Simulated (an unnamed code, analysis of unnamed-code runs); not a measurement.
## V_Na in Na2WO4 (Fd-3m), charge −1

One charge state (−1) of a vacancy in Na2WO4 (Fd-3m), run in a cell of 56 host atoms with 1 Na taken out.

Method: plane-wave PAW DFT, PBEsol; relaxation and single points of a defect supercell at fixed charge in a uniform background, in the unnamed code.

## Step 1: Set-up

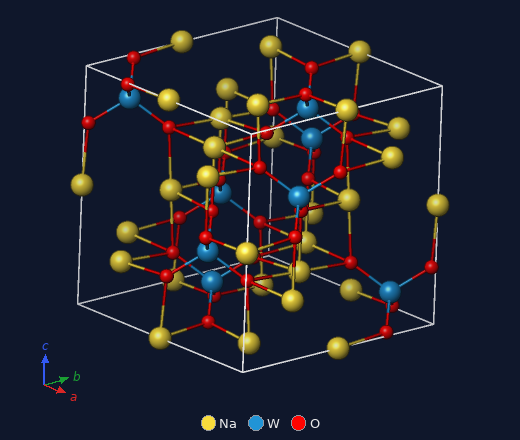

The cell as given, from a free direction (sodium yellow, tungsten blue, oxygen red). Some periodic images of atoms are drawn too.

The cell holds 55 atoms: 15 Na, 8 W and 32 O. Cell: a = 9.109 Å, b = 9.109 Å, c = 9.109 Å, α = 90.0°, β = 90.0°, γ = 90.0°. It derives from Na2WO4 (space group Fd-3m). Nearest the centre at fractional (0.875, 0.375, 0.625): O54 at 2.39 Å, O28 at 2.39 Å, O46 at 2.39 Å, O27 at 2.39 Å, O42 at 2.39 Å, O38 at 2.39 Å, Na3 at 3.22 Å, Na14 at 3.22 Å. The cell carries charge −1.

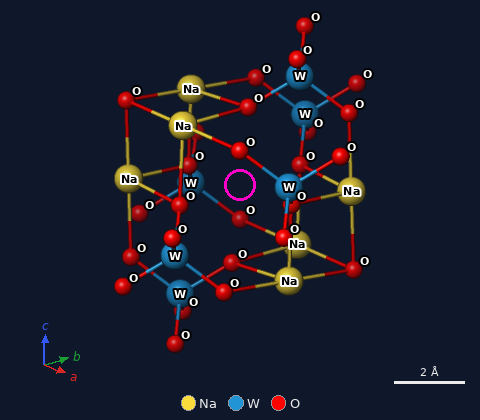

The atoms within 5 Å of the centre. A ring marks the centre wherever it is empty.

Screening for the image-charge correction: ε∞ = 2.86, ε0 = 6.10, from a response run on this crystal (DFPT, PBEsol) at that run's own cell.

The cell's shortest repeat is 9.1 Å.

## Step 2: Relaxation, PBEsol

Each atom starts 0.05 Å or so off its site in a random direction: a symmetric start keeps its symmetry, and would miss off-centre moves and Jahn–Teller distortions. Forces are taken at the zone centre alone. The cell holds 1 electron more than the neutral one, with a uniform background that keeps it neutral on the whole.

qm1.relax_smeared/input.yaml reads:

```yaml
crystal:
  lattice:
    - [9.10882359, 0.0, 0.0]
    - [0.0, 9.10882359, 0.0]
    - [0.0, 0.0, 9.10882359]
  atoms:
    - { symbol: Na, position: [0.125, 0.375, 0.375] }
    - { symbol: Na, position: [0.125, 0.875, 0.875] }
    - { symbol: Na, position: [0.625, 0.375, 0.875] }
    - { symbol: Na, position: [0.625, 0.875, 0.375] }
    - { symbol: Na, position: [0.375, 0.125, 0.375] }
    - { symbol: Na, position: [0.375, 0.625, 0.875] }
    - { symbol: Na, position: [0.875, 0.125, 0.875] }
    - { symbol: Na, position: [0.875, 0.625, 0.375] }
    - { symbol: Na, position: [0.375, 0.375, 0.125] }
    - { symbol: Na, position: [0.375, 0.875, 0.625] }
    - { symbol: Na, position: [0.875, 0.375, 0.625] }
    - { symbol: Na, position: [0.875, 0.875, 0.125] }
    - { symbol: Na, position: [0.125, 0.125, 0.125] }
    - { symbol: Na, position: [0.125, 0.625, 0.625] }
    - { symbol: Na, position: [0.625, 0.125, 0.625] }
    - { symbol: Na, position: [0.625, 0.625, 0.125] }
    - { symbol: W, position: [0.25, 0.25, 0.75] }
    - { symbol: W, position: [0.25, 0.75, 0.25] }
    - { symbol: W, position: [0.75, 0.25, 0.25] }
    - { symbol: W, position: [0.75, 0.75, 0.75] }
    - { symbol: W, position: [0.0, 0.0, 0.5] }
    - { symbol: W, position: [0.0, 0.5, 0.0] }
    - { symbol: W, position: [0.5, 0.0, 0.0] }
    - { symbol: W, position: [0.5, 0.5, 0.5] }
    - { symbol: O, position: [0.36327612, 0.13672388, 0.63672388] }
    - { symbol: O, position: [0.36327612, 0.63672388, 0.13672388] }
    - { symbol: O, position: [0.86327612, 0.13672388, 0.13672388] }
    - { symbol: O, position: [0.86327612, 0.63672388, 0.63672388] }
    - { symbol: O, position: [0.13672388, 0.36327612, 0.63672388] }
    - { symbol: O, position: [0.13672388, 0.86327612, 0.13672388] }
    - { symbol: O, position: [0.63672388, 0.36327612, 0.13672388] }
    - { symbol: O, position: [0.63672388, 0.86327612, 0.63672388] }
    - { symbol: O, position: [0.13672388, 0.13672388, 0.86327612] }
    - { symbol: O, position: [0.13672388, 0.63672388, 0.36327612] }
    - { symbol: O, position: [0.63672388, 0.13672388, 0.36327612] }
    - { symbol: O, position: [0.63672388, 0.63672388, 0.86327612] }
    - { symbol: O, position: [0.36327612, 0.36327612, 0.86327612] }
    - { symbol: O, position: [0.36327612, 0.86327612, 0.36327612] }
    - { symbol: O, position: [0.86327612, 0.36327612, 0.36327612] }
    - { symbol: O, position: [0.86327612, 0.86327612, 0.86327612] }
    - { symbol: O, position: [0.38672388, 0.11327612, 0.11327612] }
    - { symbol: O, position: [0.38672388, 0.61327612, 0.61327612] }
    - { symbol: O, position: [0.88672388, 0.11327612, 0.61327612] }
    - { symbol: O, position: [0.88672388, 0.61327612, 0.11327612] }
    - { symbol: O, position: [0.11327612, 0.38672388, 0.11327612] }
    - { symbol: O, position: [0.11327612, 0.88672388, 0.61327612] }
    - { symbol: O, position: [0.61327612, 0.38672388, 0.61327612] }
    - { symbol: O, position: [0.61327612, 0.88672388, 0.11327612] }
    - { symbol: O, position: [0.11327612, 0.11327612, 0.38672388] }
    - { symbol: O, position: [0.11327612, 0.61327612, 0.88672388] }
    - { symbol: O, position: [0.61327612, 0.11327612, 0.88672388] }
    - { symbol: O, position: [0.61327612, 0.61327612, 0.38672388] }
    - { symbol: O, position: [0.38672388, 0.38672388, 0.38672388] }
    - { symbol: O, position: [0.38672388, 0.88672388, 0.88672388] }
    - { symbol: O, position: [0.88672388, 0.38672388, 0.88672388] }
    - { symbol: O, position: [0.88672388, 0.88672388, 0.38672388] }
  supercell: [1, 1, 1]
  defects: [{ vacancy: 10 }]
total_charge: -1
basis:
  ecutwfc: 420
  xc_grid: 2
hamiltonian:
  xc: pbesol
  pseudopotentials: { kind: paw, paw: { folder: soft_1 }, xc_functional: pbe }
kpoints:
  mp_grid: { grid: [1, 1, 1] }
scf:
  occupations: { method: fermi_dirac, width: 0.01 }
  max_iter: 60
output:
  forces: true
  charged_corrections: { epsilon: 2.86, static_epsilon: 6.1 }
relax:
  f_tol: 0.01
  max_steps: 80
  random_displacement: { amplitude: 0.05, seed: 202 }
checkpoint:
  write: "../qm1.relax_smeared.run"
  compress: false
  write_wavefunctions: true
  write_every: 100000
```

Started as:

```sh
dft run input.yaml --threads 4 --pin off --max-ram 7536MiB --backend cpu --events-out ev --progress --plain --runs-dir out
```

Numbers of over 12 decimals in the logs are rounded to 6 here.

The log of the run:

```text
[... repeated set-up lines and file paths are left out, and long positions are rounded to six places ...]
Engine: dft, aarch64-unknown-linux-gnu
Pseudopotentials: kind: paw
Pseudopotential: Na, paw, valence charge 9, recommended cutoff 420 eV (normal), soft_1/Na.paw
Pseudopotential: W, paw, valence charge 14, recommended cutoff 420 eV (normal), soft_1/W.paw
Pseudopotential: O, paw, valence charge 6, recommended cutoff 420 eV (normal), soft_1/O.paw
Functional definition: PBEsol
  exchange = pbesol_x
  correlation = pbesol_c
Crystal: 55 atoms, lattice volume = 755.765 Å³
Basis set: ecut = 420 eV, 14771 PW (Γ), exchange–correlation on 128×128×128 points (8 copies of the dense FFT grid, shifted against one another)
Bands: 275, of which v1, the nominal top of the filled ones, is band 220 counted from 1 (219 counted from 0)
Symmetry: 1 space group operations
k-points: 1
Non-local potential: Na, projectors of the file, l = 0: 3, l = 1: 2, l = 2: 1
Non-local potential: W, projectors of the file, l = 0: 3, l = 1: 2, l = 2: 2, l = 3: 1
Non-local potential: O, projectors of the file, l = 0: 2, l = 1: 2, l = 2: 1
PAW form: soft (Blöchl's): semilocal exchange-correlation on the pseudo side does not see the compensation charge
PAW frozen core: Na, regenerated for the run's functional, and the local potential with it (the file was generated under x = pbe(κ = 0.804, μ = 0.219515), c = pbe(β = 0.066725))
PAW frozen core: W, regenerated for the run's functional, and the local potential with it (the file was generated under x = pbe(κ = 0.804, μ = 0.219515), c = pbe(β = 0.066725))
PAW frozen core: O, regenerated for the run's functional, and the local potential with it (the file was generated under x = pbe(κ = 0.804, μ = 0.219515), c = pbe(β = 0.066725))
PAW one-centre angular grid: Na, 110 points (default); XC on 64 Gauss nodes
PAW one-centre angular grid: W, 590 points (default); XC on 64 Gauss nodes
PAW one-centre angular grid: O, 110 points (default); XC on 64 Gauss nodes
Initial density: superposition of atomic densities (chi_scale 0.1, normalization cell, long waves kept (reshape's long-wave potential 0.40 eV rms))
Initial wavefunctions: pseudopotential atomic-orbital guess
Functional: x = pbesol(κ = 0.804, μ = 0.123457), c = pbesol(β = 0.046)
SCF iter   1: F=—  HF=-122211.641865 eV  |F-HF|=—  |Δ(HF+E_count)|=         —  Δρ=1.00e-1  dr2=1.26e2  ethr=3.10e-3  ⟨swp⟩=6.0  Hψ=893  notcnv=0  defer=27
preconditioner: auto → Resta (q_TF=auto, 2.493 Å⁻¹)  ε∞=3.8  [insulator: Δε(μ)=3.656 eV  Ē_g=12.939 eV  σ=0.010 eV  W_gap=1.00  n_scr=202 (ndim 8)  ℏωp=21.6 eV  f_vac=0.009  D(μ)=0.00/eV (n_scr^D=0)  ε∞_Penn≈3.8]
SCF iter   2: F=—  HF=-122183.475080 eV  |F-HF|=—  |Δ(HF+E_count)|=    2.82e1  Δρ=4.42e-2  dr2=3.14e1  ethr=3.10e-3  ⟨swp⟩=3.0  Hψ=539  notcnv=0  defer=50
SCF iter   3: F=—  HF=-122174.991354 eV  |F-HF|=—  |Δ(HF+E_count)|=    8.48e0  Δρ=8.86e-3  dr2=8.87e-1  ethr=3.10e-3  ⟨swp⟩=4.0  Hψ=732  notcnv=0  defer=47
SCF iter   4: F=—  HF=-122174.756284 eV  |F-HF|=—  |Δ(HF+E_count)|=   2.35e-1  Δρ=3.43e-3  dr2=1.05e-1  ethr=2.02e-4  ⟨swp⟩=3.0  Hψ=386  notcnv=0  defer=47
SCF iter   5: F=—  HF=-122174.753005 eV  |F-HF|=—  |Δ(HF+E_count)|=   3.28e-3  Δρ=6.94e-4  dr2=4.40e-3  ethr=2.38e-5  ⟨swp⟩=3.0  Hψ=334  notcnv=0  defer=47
SCF iter   6: F=—  HF=-122174.754061 eV  |F-HF|=—  |Δ(HF+E_count)|=   1.06e-3  Δρ=2.52e-4  dr2=5.02e-4  ethr=1.00e-6  ⟨swp⟩=2.0  Hψ=445  notcnv=0  defer=47
SCF iter   7: F=—  HF=-122174.761402 eV  |F-HF|=—  |Δ(HF+E_count)|=   7.34e-3  Δρ=6.28e-5  dr2=4.40e-5  ethr=1.14e-7  ⟨swp⟩=2.0  Hψ=487  notcnv=0  defer=47
SCF iter   8: F=—  HF=-122174.761436 eV  |F-HF|=—  |Δ(HF+E_count)|=   3.45e-5  Δρ=2.64e-5  dr2=4.96e-6  ethr=9.99e-9  ⟨swp⟩=2.0  Hψ=440  notcnv=0  defer=47
SCF iter   9: F=-122174.761443 eV  HF=-122174.761442 eV  |F-HF|=5.99e-7  |Δ(HF+E_count)|=   6.18e-6  Δρ=6.89e-6  dr2=6.38e-7  ethr=5.68e-10  ⟨swp⟩=4.0  Hψ=791  notcnv=0
SCF 1 converged in 9 iterations: F = -122174.761443 eV  dr2 = 6.38e-7
  greatest PAW one-centre occupation: 1.000 electrons in one spin orbital (limit 2), on the W atom at site 17 (counted from 0), in its partial waves of l = 0
relax step   1: F+E_penalty+E_count = -122174.76144285 eV  Δ(F+E_penalty+E_count) = +0.000e0 eV  max|allowed force component| = 5.523e0 eV/Å  Δτ_max = 0.0000 Å  (9 SCF iters, dr2 threshold 2.50e-6 eV, accepted)
[... the SCF cycles and remarks between the steps are left out from here to the last step ...]
relax step   2: F+E_penalty+E_count = -122176.29170850 eV  Δ(F+E_penalty+E_count) = -1.530e0 eV  max|allowed force component| = 7.244e-1 eV/Å  Δτ_max = 0.1805 Å  (7 SCF iters, dr2 threshold 1.00e-4 eV, accepted)
relax step   3: F+E_penalty+E_count = -122176.42391469 eV  Δ(F+E_penalty+E_count) = -1.322e-1 eV  max|allowed force component| = 3.460e-2 eV/Å  Δτ_max = 0.1023 Å  (6 SCF iters, dr2 threshold 3.28e-5 eV, accepted)
relax step   4: F+E_penalty+E_count = -122176.42392146 eV  Δ(F+E_penalty+E_count) = -6.765e-6 eV  max|allowed force component| = 3.532e-2 eV/Å  Δτ_max = 0.0000 Å  (5 SCF iters, accepted)
SCF iter   1: F=—  HF=-122176.419911 eV  |F-HF|=—  |Δ(HF+E_count)|=         —  Δρ=6.26e-4  dr2=1.95e-3  ethr=8.08e-6  ⟨swp⟩=5.0  Hψ=535  notcnv=0  defer=46
SCF iter   2: F=—  HF=-122176.419531 eV  |F-HF|=—  |Δ(HF+E_count)|=   3.81e-4  Δρ=3.58e-4  dr2=5.29e-4  ethr=4.44e-7  ⟨swp⟩=1.0  Hψ=317  notcnv=0  defer=46
SCF iter   3: F=—  HF=-122176.419404 eV  |F-HF|=—  |Δ(HF+E_count)|=   1.27e-4  Δρ=1.75e-4  dr2=1.99e-4  ethr=1.20e-7  ⟨swp⟩=2.0  Hψ=363  notcnv=0  defer=46
SCF iter   4: F=—  HF=-122176.419347 eV  |F-HF|=—  |Δ(HF+E_count)|=   5.66e-5  Δρ=2.34e-5  dr2=2.73e-6  ethr=4.53e-8  ⟨swp⟩=2.0  Hψ=384  notcnv=0  defer=46
SCF iter   5: F=—  HF=-122176.424416 eV  |F-HF|=—  |Δ(HF+E_count)|=   5.07e-3  Δρ=2.87e-5  dr2=5.18e-6  ethr=6.21e-10  ⟨swp⟩=4.0  Hψ=667  notcnv=0  defer=46
SCF iter   6: F=—  HF=-122176.424416 eV  |F-HF|=—  |Δ(HF+E_count)|=   3.35e-8  Δρ=1.05e-5  dr2=7.66e-7  ethr=6.21e-10  ⟨swp⟩=2.0  Hψ=376  notcnv=0  defer=46
SCF iter   7: F=—  HF=-122176.424417 eV  |F-HF|=—  |Δ(HF+E_count)|=   5.22e-7  Δρ=7.37e-6  dr2=4.27e-7  ethr=1.74e-10  ⟨swp⟩=2.0  Hψ=429  notcnv=0  defer=46
SCF iter   8: F=-122176.424417 eV  HF=-122176.424417 eV  |F-HF|=3.36e-8  |Δ(HF+E_count)|=   4.36e-8  Δρ=2.13e-6  dr2=4.59e-8  ethr=2.27e-11  ⟨swp⟩=2.0  Hψ=832  notcnv=0
SCF 5 converged in 8 iterations: F = -122176.424417 eV  dr2 = 4.59e-8
relax step   5: F+E_penalty+E_count = -122176.42441654 eV  Δ(F+E_penalty+E_count) = -4.951e-4 eV  max|allowed force component| = 2.336e-3 eV/Å  Δτ_max = 0.0091 Å  (8 SCF iters, accepted)
NSCF: frozen V_eff on 1 k-points
the band table was solved once a step of the walk had ended and its energy, with any forces and stress, was formed, with the checks that follow a solve (1060 applications of the Hamiltonian). They found nothing against the state; [...]
SCF converged after 8 iterations
Free energy (F): -122176.424417 eV
Harris-Foulkes:  -122176.424417 eV  (|F-HF|=3.36e-8)
Internal energy: -122176.424417 eV  (E = F + TS)
E sigma→0 (E₀):  -122176.424417 eV
Fermi energy:    6.574776 eV
--- Per-component energies (eV) ---
  E_band       = -5762.220237
  E_kinetic    = 10423.614567
  E_local      = -41951.091757  (includes V_loc(G=0)·N_el)
  E_nonlocal   = 5696.925354
  E_hartree    = 14833.604898
  E_xc         = -4925.084507
  E_vxc        = -5440.799611  (∫ρ·V_xc dr)
  E_paw        = -76880.297190  (= ΣΔE_a)
  E_vpaw       = -4158.107996  (= ΣTr[D̂ρ^β])
  E_aug_tail   = 0.027029  (compensation charges beyond the density's cutoff)
  E_ewald      = -29377.847293
  E_core_change = 3.724483  (= ΣΔE_core)
  E_smearing   = -0.000000  (= −TS)
  E_closure    = 0.000000  (closes the sum)
  E_deformation_potential = -13.831242  (in the stress; not in F)
  Σ components = -122176.424417   (vs F -122176.424417, Δ=0.00e0)
--- Forces (eV/Å), atoms counted from 1 ---
  atom   1  Na     0.00011048    -0.00057298    -0.00034470
  atom   2  Na     0.00143364     0.00052960     0.00077163
  atom   3  Na     0.00046373     0.00024354    -0.00075184
  [... 3 atoms left out ...]
  atom   7  Na     0.00071316     0.00066639    -0.00056299
  [... 5 atoms left out ...]
  atom  13  Na     0.00022300    -0.00104423     0.00067981
  atom  14  Na    -0.00027161     0.00039786    -0.00007907
  [... 12 atoms left out ...]
  atom  27  O     -0.00112167    -0.00109184     0.00020864
  atom  28  O     -0.00076001    -0.00075922     0.00007418
  [... 9 atoms left out ...]
  atom  38  O     -0.00089200     0.00001034     0.00036169
  [... 3 atoms left out ...]
  atom  42  O     -0.00059669     0.00098173     0.00007319
  [... 3 atoms left out ...]
  atom  46  O      0.00110513     0.00077881    -0.00072532
  [... 7 atoms left out ...]
  atom  54  O      0.00030146     0.00055563    -0.00141450
  [... 1 atom left out ...]
  max |Σ_I F_I| component: 6.72e-5 eV/Å
--- Charged-cell corrections in eV (Makov–Payne, q = -1.000 e, ε = 6.100) ---
  F (periodic)     = -122176.424417  (uncorrected; the corrections below are reported, never added to it)
  E_corr1          = +0.367650  (monopole, q²α_M/2εL)
  F Makov-Payne    = -122176.056767  (F + E_corr1; no measured alignment; for a localised charge, not one spread in a band: unchecked)
  no potential alignment in this run, which stands beside a crystal: run the host's input off dft write-host-input, and read the two finished runs by dft place-levels (neither reads a slab, a wire or a sheet, whose cell leaves a vacuum)
--- Band table (eV) ---
  k-point 0: bands = ["-68.8766", "-68.8765", "-68.7470", "-68.7465", [... 267 left out ...] "14.1093", "14.1170", "14.1724", "14.1725"]
--- Relaxed structure (5 steps of the walk, 5 accepted, 0 SCFs on fresh bases) ---
  F+E_penalty+E_count = -122176.42441654 eV   max|allowed force component| = 2.336e-3 eV/Å
  atoms:
    - { symbol: Na, position: [0.114942, 0.369156, 0.384585] }
    - { symbol: Na, position: [0.123801, 0.874721, 0.872583] }
    - { symbol: Na, position: [0.635747, 0.380273, 0.863721] }
    [... 3 atoms left out ...]
    - { symbol: Na, position: [0.880917, 0.135101, 0.863752] }
    [... 5 atoms left out ...]
    - { symbol: Na, position: [0.114927, 0.614366, 0.629669] }
    - { symbol: Na, position: [0.635817, 0.135130, 0.618543] }
    [... 12 atoms left out ...]
    - { symbol: O, position: [0.861802, 0.650887, 0.637659] }
    - { symbol: O, position: [0.151531, 0.361209, 0.637727] }
    [... 9 atoms left out ...]
    - { symbol: O, position: [0.861812, 0.361130, 0.347976] }
    [... 3 atoms left out ...]
    - { symbol: O, position: [0.888975, 0.098572, 0.610582] }
    [... 3 atoms left out ...]
    - { symbol: O, position: [0.599169, 0.388271, 0.610549] }
    [... 7 atoms left out ...]
    - { symbol: O, position: [0.888897, 0.388258, 0.900322] }
    [... 1 atom left out ...]
```

It took 25 s on 4 threads of Arm Neoverse V1, shared host; peak memory 0.97 GiB; 90 s of CPU time.

The steps of the relaxation:

```tsv
step	energy less that of the first step (eV)	largest force component (eV/Å)
1	0.0000	5.5234
2	-1.5303	0.7244
3	-1.6625	0.0346
4	-1.6625	0.0353
5	-1.6630	0.0023
```

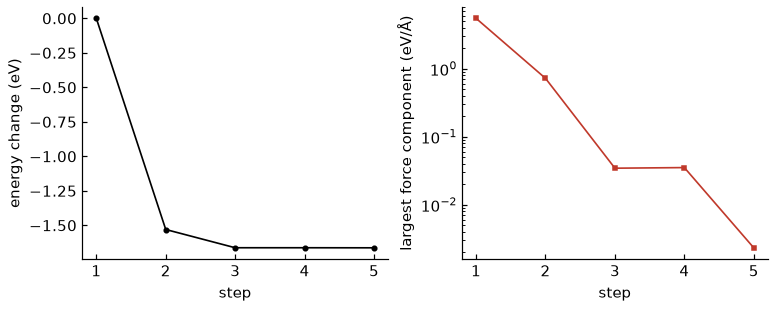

Energy and largest force along the relaxation.

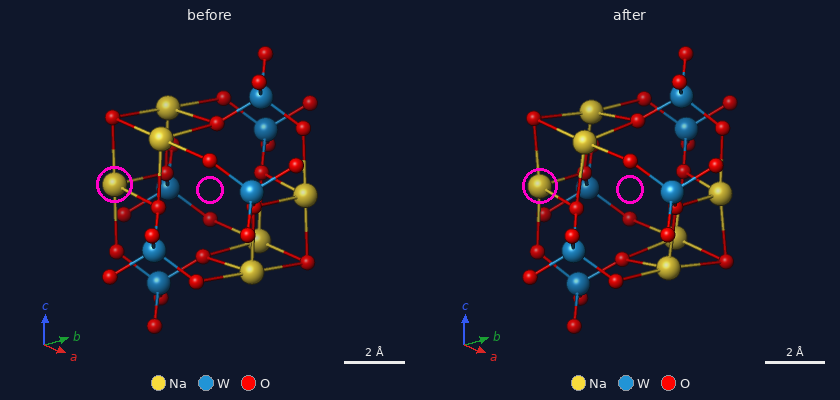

Before and after: the atoms that start within 5 Å of the centre. Na14, which moves most, is ringed if it is among them. A ring with no atom in it marks the empty centre.

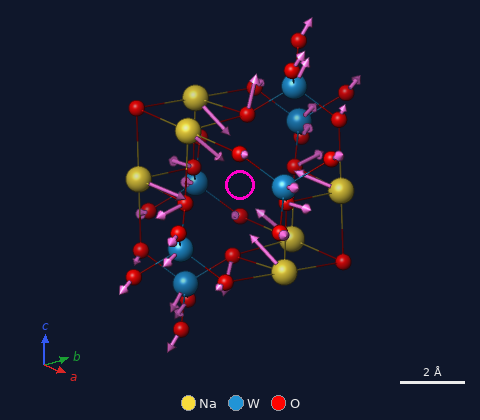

Displacements in the relaxation from the typed sites near the centre, exaggerated, the mean shift taken out; the longest in the cell stands for 0.14 Å. A ring marks the centre wherever it is empty.

The atoms that moved most (Å, from the sites as typed, ahead of the random displacement, the mean shift of all atoms taken out):

```tsv
atom	dx	dy	dz	length
Na14	0.095	0.095	-0.051	0.144
Na1	-0.095	-0.051	0.095	0.144
Na8	-0.051	-0.095	0.095	0.143
Na3	0.095	0.051	-0.095	0.143
Na13	-0.095	-0.094	0.051	0.143
Na7	0.051	0.095	-0.094	0.143
O54	0.017	0.017	0.132	0.134
O46	-0.132	0.017	-0.017	0.134
```

The largest force component ends at 0.0023 eV/Å, within the tolerance of 0.01 eV/Å. The energy fell by 1.66 eV, counted from the randomly displaced start.

Neighbours of the ideal centre at the end:

```tsv
atom	distance (Å)
O54	2.514
O27	2.519
O46	2.519
O42	2.525
O28	2.525
O38	2.529
Na3	3.079
Na7	3.083
Na14	3.086
Na13	3.087
Na8	3.091
Na1	3.094
```

[end of part 1 of 2]

[Logs are printed without paths, hosts, clocks, repeated set-up lines and the standing remarks that a program may print on its own settings, such as how far it seeks lower states.]

[Hosts, paths, dates, database ids (printed as entryN), source tags and the programs' standing remarks are cut or masked in the printed files.]

[A defect's name tells the site on which it was built; relaxed atoms can leave that site.]

[For some hosts the program warned that the k-mesh of the response run may be too coarse for force constants and the static dielectric constant; such warnings are not shown here.]
